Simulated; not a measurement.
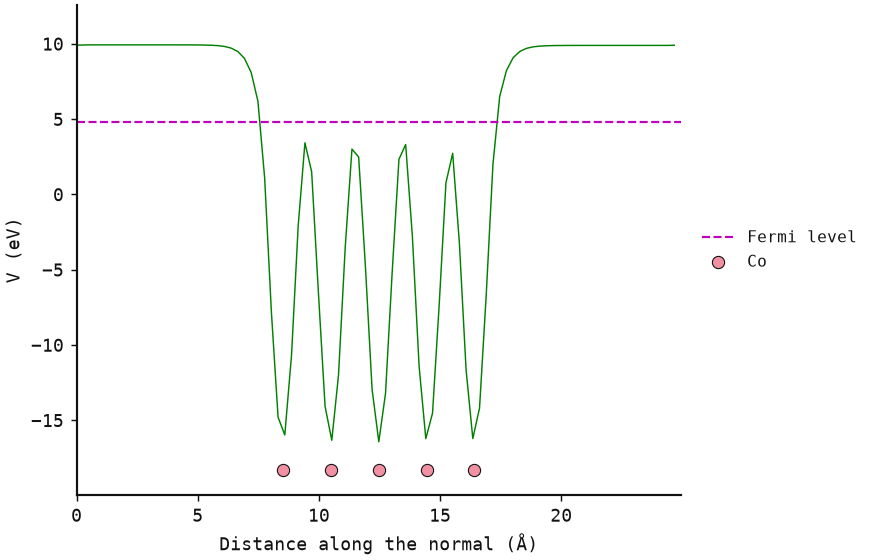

Plane-averaged electrostatic potential energy of an electron across the slab; circles at the bottom mark the heights of the atoms (positions after relaxation).

System: a (001) slab cut from Co (P6_3/mmc), 5 atoms in the cell; a = 2.46 Å, b = 2.46 Å, c = 24.94 Å, α = 90.00°, β = 90.00°, γ = 120.00°.

DFT PBEsol, scalar-relativistic, plane waves, PAW, spin-polarised, 12×12×1 k mesh, 420 eV cutoff, Gaussian smearing of 0.1 eV.

Q: Read off the work function of each face.

A: The work function is 5.09 eV on the top face and 5.12 eV on the bottom face. The two vacuum levels nearly agree, so the slab has next to no dipole along its normal.

Q: How thick are slab and vacuum?

A: The outermost atoms are 7.9 Å apart, which leaves 17.0 Å of vacuum in a cell 24.9 Å high.

Cost: a run of the PBEsol relaxation behind this (5 atoms in its input) took 2 min on 2 threads of Intel Xeon at 2.7 GHz, with a peak memory of 0.57 GiB. The host was shared with other jobs. The program was a development build.
